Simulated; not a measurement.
# Two runs on TaN

System: TaN (4 atoms in the cell).
Method of the first run: DFT PBE, spin-orbit coupling, plane waves, PAW.

The structure derives from an entry of the Crystallography Open Database. Text and figures count atoms from 1; the logs count them from 0 in places.

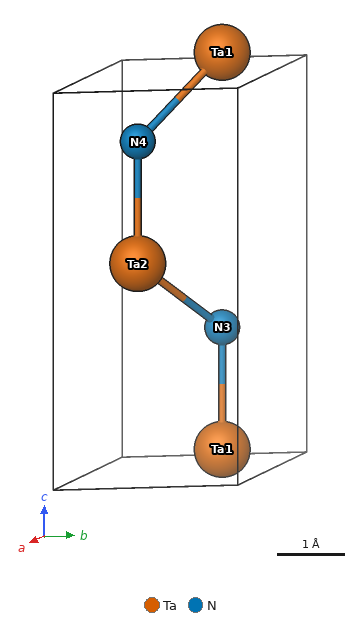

The structure (ball-and-stick view of the cell of the calculation, seen slightly off an axis; atoms are numbered from 1 in the order of the input). Near neighbours in the crystal (not all of them lie inside the picture): Ta has 4 N at 1.88 to 2.00 Å and 6 Ta at 2.81 Å; N has 4 Ta at 1.88 to 2.00 Å.

### The input, the first run
```yaml
crystal:
  lattice:
    - [2.8127639816, 0.0, 0.0]
    - [-1.4063819908, 2.4359250629, 0.0]
    - [0.0, 0.0, 6.0988795599]
  atoms:
    - { symbol: Ta, position: [0.3333333333, 0.6666666667, 0.0387624884] }
    - { symbol: Ta, position: [0.6666666667, 0.3333333333, 0.5387624884] }
    - { symbol: "N", position: [0.3333333333, 0.6666666667, 0.3462375116] }
    - { symbol: "N", position: [0.6666666667, 0.3333333333, 0.8462375116] }
basis:
  ecutwfc: 420
  ecutrho_ratio: 4
kpoints:
  mp_grid: { grid: [8, 8, 4] }
hamiltonian:
  xc: pbe
scf:
  occupations: { method: gaussian, width: 0.05 }
output:
  forces: true
  stress: true
  eigenvalues: true
  populations: true
  topological_invariants: true
magnetization:
  noncollinear: true
  spin_orbit: true
```

Launched with:
```bash
dft run input.yaml --threads 4 --pin off --max-ram 9216MiB --backend cpu --events-out ev --progress --plain --runs-dir out
```

Hardware: 4 threads of Arm Neoverse V1, 24 GiB of memory available, shared host.

### Output, shortened to warnings, some set-up lines, iterations and results (the first run)
```
Basis set: ecut = 420 eV, 801 PW (Γ), exchange–correlation on 40×40×90 points (8 copies of the dense FFT grid, shifted against one another)
Symmetry: 12 space group operations + 12 with time reversal
k-points: 30 of 256 (time reversal used)
Initial density: superposition of atomic densities (chi_scale 0.1, normalization cell, long waves kept (reshape's long-wave potential 0.00 eV rms))
[...]
SCF iter   1: F=—  HF=-20678.970751 eV  |F-HF|=—  |Δ(HF+E_count)|=         —  Δρ=8.74e-2  dr2=2.86e0  dr2_m=0.00e0 (ungated)  ethr=3.10e-3  |M|=0.00e0 ∫|m|=0.00e0 μB  …
SCF iter   2: F=—  HF=-20678.363103 eV  |F-HF|=—  |Δ(HF+E_count)|=   6.08e-1  Δρ=4.14e-2  dr2=4.65e-1  dr2_m=0.00e0 (ungated)  ethr=3.10e-3  |M|=0.00e0 ∫|m|=0.00e0 μB  …
SCF iter   3: F=—  HF=-20678.312127 eV  |F-HF|=—  |Δ(HF+E_count)|=   5.10e-2  Δρ=2.35e-2  dr2=1.25e-1  dr2_m=0.00e0 (ungated)  ethr=1.29e-3  |M|=0.00e0 ∫|m|=0.00e0 μB  …
SCF iter   4: F=—  HF=-20678.320466 eV  |F-HF|=—  |Δ(HF+E_count)|=   8.34e-3  Δρ=4.44e-3  dr2=2.92e-3  dr2_m=0.00e0 (ungated)  ethr=3.47e-4  |M|=0.00e0 ∫|m|=0.00e0 μB  …
SCF iter   5: F=—  HF=-20678.321858 eV  |F-HF|=—  |Δ(HF+E_count)|=   1.39e-3  Δρ=4.06e-4  dr2=3.81e-5  dr2_m=0.00e0 (ungated)  ethr=8.12e-6  |M|=0.00e0 ∫|m|=0.00e0 μB  …
SCF iter   6: F=—  HF=-20678.321866 eV  |F-HF|=—  |Δ(HF+E_count)|=   7.94e-6  Δρ=1.10e-4  dr2=1.72e-6  dr2_m=0.00e0 (ungated)  ethr=1.06e-7  |M|=0.00e0 ∫|m|=0.00e0 μB  …
SCF iter   7: F=-20678.321867 eV  HF=-20678.321867 eV  |F-HF|=2.63e-8  |Δ(HF+E_count)|=   7.25e-7  Δρ=1.88e-5  dr2=4.40e-8  dr2_m=0.00e0 (ungated)  ethr=2.78e-10  |M|=0.00e0 …
SCF 1 converged in 7 iterations: F = -20678.321867 eV  dr2 = 4.40e-8
NSCF: frozen V_eff on 40 k-points
SCF converged after 7 iterations
Magnetization: |M| = 0.0000 μB,  M = (+0.0000, +0.0000, +0.0000) μB
Absolute magnetization: 0.0000 μB (∫|m|)
  site 0: m = (+0.0000, +0.0000, +0.0000) μB, |m| = 0.0000 μB  (R = 0.77 Å)
  site 1: m = (+0.0000, +0.0000, +0.0000) μB, |m| = 0.0000 μB  (R = 0.77 Å)
  site 2: m = (+0.0000, +0.0000, +0.0000) μB, |m| = 0.0000 μB  (R = 0.77 Å)
  site 3: m = (+0.0000, +0.0000, +0.0000) μB, |m| = 0.0000 μB  (R = 0.77 Å)
Free energy (F): -20678.321867 eV
Harris-Foulkes:  -20678.321867 eV  (|F-HF|=2.63e-8)
Internal energy: -20678.321801 eV  (E = F + TS)
E sigma→0 (E₀):  -20678.321834 eV
Entropy (-TS):   -0.000065 eV (-0.016 meV/atom)
Fermi energy:    20.643194 eV
--- Per-component energies (eV) ---
  E_band       = -88.904036
  E_kinetic    = 1023.425522
  E_local      = -1327.509966  (includes V_loc(G=0)·N_el)
  E_nonlocal   = 122.078220
  E_hartree    = 467.397735
  E_xc         = -564.683902
  E_vxc        = -571.355292  (∫ρ·V_xc dr)
  E_paw        = -17092.341838  (= ΣΔE_a)
  E_vpaw       = -270.336993  (= ΣTr[D̂ρ^β])
  E_aug_tail   = 0.000429  (compensation charges beyond the density's cutoff)
  E_ewald      = -3306.688003
  E_smearing   = -0.000065  (= −TS)
  E_closure    = -0.000000  (closes the sum)
  Σ components = -20678.321867   (vs F -20678.321867, Δ=0.00e0)
--- Forces (eV/Å), atoms counted from 1 ---
  atom   1  Ta     0.00000000    -0.00000000    -0.09951197
  atom   2  Ta     0.00000000     0.00000000    -0.09951197
  atom   3  N     -0.00000000     0.00000000     0.09958487
  atom   4  N      0.00000000    -0.00000000     0.09958487
  max |Σ_I F_I| component: 1.46e-4 eV/Å
--- Stress (GPa, compression-positive) ---
       82.809399      -0.000000      -0.000000
       -0.000000      82.809399       0.000000
       -0.000000       0.000000      72.486859
  P = ⅓ Tr σ = 79.3686 GPa (793.686 kbar)
--- Löwdin populations: 4 sites ---
  site symbol       q [e]
     0     Ta     12.3242
     1     Ta     12.3242
     2      N      5.5905
     3      N      5.5905
  spilling = 0.004738 (of n_electrons = 36.000000)
--- Topological invariants of the lowest 36 bands, as many as the electrons (of this functional, at the state reached) ---
  Z2 = 0;(000)
  bands 36 and 37 are separated throughout the zone, as estimated from the states at the SCF's k-points
  smallest direct gap kept (no minimum is searched for): 0.1442 eV, known to 1.7e-3 eV, at k = (0.1055, 0.9961, 0.0156) in reciprocal vectors
  plane       ν
  k1 = 0      0
  k1 = 1/2    0
  k2 = 0      0
  k2 = 1/2    0
  k3 = 0      0
  k3 = 1/2    0
```

For the second run the input was changed thus:
```diff
-    - [2.8127639816, 0.0, 0.0]
-    - [-1.4063819908, 2.4359250629, 0.0]
-    - [0.0, 0.0, 6.0988795599]
+    - [2.7673888859, 0.0, 0.0]
+    - [-1.383694443, 2.3966290774, 0.0]
+    - [0.0, 0.0, 6.0004933302]
```

Predict how the results change.

With the same functional and potentials, the second run lies 290.2 meV per atom higher. The gap on the mesh goes from 0.18 to 0.11 eV. The pressure goes from 79.37 to 108.54 GPa. The largest force goes from 0.100 to 0.028 eV/Å. The volume per atom goes from 10.45 to 9.95 Å³. The cell is scaled evenly with the atoms at fixed fractional positions, so −ΔP/Δ ln V estimates the bulk modulus midway between the two volumes: about 600 GPa. The number of SCF iterations is the same. The plane waves at Γ go from 801 to 789.

### Output, shortened to warnings, some set-up lines, iterations and results (the second run)
```
Basis set: ecut = 420 eV, 789 PW (Γ), exchange–correlation on 40×40×90 points (8 copies of the dense FFT grid, shifted against one another)
Symmetry: 12 space group operations + 12 with time reversal
k-points: 30 of 256 (time reversal used)
Initial density: superposition of atomic densities (chi_scale 0.1, normalization cell, long waves kept (reshape's long-wave potential 0.00 eV rms))
[...]
SCF iter   1: F=—  HF=-20677.917442 eV  |F-HF|=—  |Δ(HF+E_count)|=         —  Δρ=9.55e-2  dr2=3.21e0  dr2_m=0.00e0 (ungated)  ethr=3.10e-3  |M|=0.00e0 ∫|m|=0.00e0 μB  …
SCF iter   2: F=—  HF=-20677.205537 eV  |F-HF|=—  |Δ(HF+E_count)|=   7.12e-1  Δρ=4.31e-2  dr2=4.92e-1  dr2_m=0.00e0 (ungated)  ethr=3.10e-3  |M|=0.00e0 ∫|m|=0.00e0 μB  …
SCF iter   3: F=—  HF=-20677.148311 eV  |F-HF|=—  |Δ(HF+E_count)|=   5.72e-2  Δρ=2.36e-2  dr2=1.19e-1  dr2_m=0.00e0 (ungated)  ethr=1.37e-3  |M|=0.00e0 ∫|m|=0.00e0 μB  …
SCF iter   4: F=—  HF=-20677.159465 eV  |F-HF|=—  |Δ(HF+E_count)|=   1.12e-2  Δρ=4.83e-3  dr2=3.20e-3  dr2_m=0.00e0 (ungated)  ethr=3.31e-4  |M|=0.00e0 ∫|m|=0.00e0 μB  …
SCF iter   5: F=—  HF=-20677.161156 eV  |F-HF|=—  |Δ(HF+E_count)|=   1.69e-3  Δρ=4.03e-4  dr2=3.61e-5  dr2_m=0.00e0 (ungated)  ethr=8.89e-6  |M|=0.00e0 ∫|m|=0.00e0 μB  …
SCF iter   6: F=—  HF=-20677.161165 eV  |F-HF|=—  |Δ(HF+E_count)|=   9.15e-6  Δρ=1.15e-4  dr2=1.65e-6  dr2_m=0.00e0 (ungated)  ethr=1.00e-7  |M|=0.00e0 ∫|m|=0.00e0 μB  …
SCF iter   7: F=-20677.161166 eV  HF=-20677.161166 eV  |F-HF|=2.42e-8  |Δ(HF+E_count)|=   6.94e-7  Δρ=1.88e-5  dr2=3.80e-8  dr2_m=0.00e0 (ungated)  ethr=2.78e-10  |M|=0.00e0 …
SCF 1 converged in 7 iterations: F = -20677.161166 eV  dr2 = 3.80e-8
NSCF: frozen V_eff on 40 k-points
SCF converged after 7 iterations
Magnetization: |M| = 0.0000 μB,  M = (+0.0000, +0.0000, +0.0000) μB
Absolute magnetization: 0.0000 μB (∫|m|)
  site 0: m = (+0.0000, +0.0000, +0.0000) μB, |m| = 0.0000 μB  (R = 0.76 Å)
  site 1: m = (+0.0000, +0.0000, +0.0000) μB, |m| = 0.0000 μB  (R = 0.76 Å)
  site 2: m = (+0.0000, +0.0000, +0.0000) μB, |m| = 0.0000 μB  (R = 0.76 Å)
  site 3: m = (+0.0000, +0.0000, +0.0000) μB, |m| = 0.0000 μB  (R = 0.76 Å)
Free energy (F): -20677.161166 eV
Harris-Foulkes:  -20677.161166 eV  (|F-HF|=2.42e-8)
Internal energy: -20677.160860 eV  (E = F + TS)
E sigma→0 (E₀):  -20677.161013 eV
Entropy (-TS):   -0.000306 eV (-0.076 meV/atom)
Fermi energy:    21.825518 eV
--- Per-component energies (eV) ---
  E_band       = -50.410894
  E_kinetic    = 1032.493241
  E_local      = -1263.889423  (includes V_loc(G=0)·N_el)
  E_nonlocal   = 124.559899
  E_hartree    = 451.572646
  E_xc         = -566.977682
  E_vxc        = -574.381426  (∫ρ·V_xc dr)
  E_paw        = -17094.014359  (= ΣΔE_a)
  E_vpaw       = -272.337998  (= ΣTr[D̂ρ^β])
  E_aug_tail   = 0.000457  (compensation charges beyond the density's cutoff)
  E_ewald      = -3360.905639
  E_smearing   = -0.000306  (= −TS)
  E_closure    = -0.000000  (closes the sum)
  Σ components = -20677.161166   (vs F -20677.161166, Δ=0.00e0)
--- Forces (eV/Å), atoms counted from 1 ---
  atom   1  Ta    -0.00000000    -0.00000000    -0.02825901
  atom   2  Ta     0.00000000     0.00000000    -0.02825901
  atom   3  N      0.00000000     0.00000000     0.02831954
  atom   4  N     -0.00000000    -0.00000000     0.02831954
  max |Σ_I F_I| component: 1.21e-4 eV/Å
--- Stress (GPa, compression-positive) ---
      109.013397      -0.000000       0.000000
        0.000000     109.013397      -0.000000
        0.000000      -0.000000     107.592599
  P = ⅓ Tr σ = 108.5398 GPa (1085.398 kbar)
--- Löwdin populations: 4 sites ---
  site symbol       q [e]
     0     Ta     12.3520
     1     Ta     12.3520
     2      N      5.5662
     3      N      5.5662
  spilling = 0.004544 (of n_electrons = 36.000000)
--- Topological invariants of the lowest 36 bands, as many as the electrons (of this functional, at the state reached) ---
  Z2 = 0;(000)
  bands 36 and 37 are separated throughout the zone, as estimated from the states at the SCF's k-points
  smallest direct gap kept (no minimum is searched for): 0.1492 eV, known to 1.5e-3 eV, at k = (0.1055, 0.9766, 0.0156) in reciprocal vectors
  plane       ν
  k1 = 0      0
  k1 = 1/2    0
  k2 = 0      0
  k2 = 1/2    0
  k3 = 0      0
  k3 = 1/2    0
```

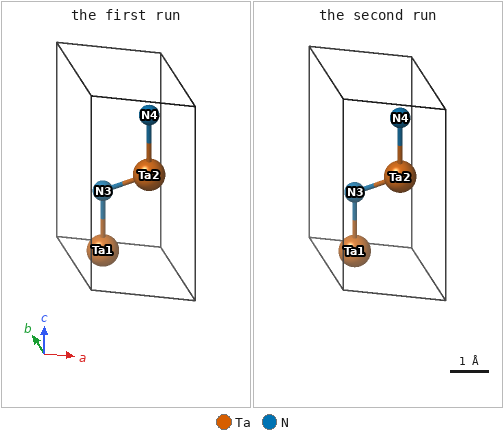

The two input geometries at one scale (ball-and-stick view of the cell of the calculation, seen at an oblique angle). No atom moves by more than 0.005 Å relative to the cell. The volume changes by −4.8 %, with a = b 2.813 → 2.767 Å (−1.6 %), c 6.099 → 6.000 Å (−1.6 %). Among the contacts that change: Ta1–Ta1 2.813 → 2.767 Å, Ta1–N4 2.004 → 1.972 Å, Ta1–N3 1.875 → 1.845 Å.

### The two runs side by side

| quantity | the first run | the second run |
| --- | --- | --- |
| outcome | converged | converged |
| free energy per atom (eV) | −5169.5805 | −5169.2903 |
| gap on the mesh (eV) | 0.18 | 0.11 |
| net moment of the cell (μB) | 0.00 | 0.00 |
| absolute moment of the cell (μB) | 0.00 | 0.00 |
| pressure (GPa) | 79.37 | 108.54 |
| volume per atom (Å³) | 10.45 | 9.95 |
| largest force (eV/Å) | 0.100 | 0.028 |
| SCF iterations | 7 | 7 |
| irreducible k-points | 30 | 30 |
| plane waves at Γ | 801 | 789 |
| wall time (shared host) | 88 s | 87 s |

For the first run: The cell is under a pressure of 79 GPa at this level, so it is not at its equilibrium volume. For the second run: The cell is under a pressure of 109 GPa at this level, so it is not at its equilibrium volume.
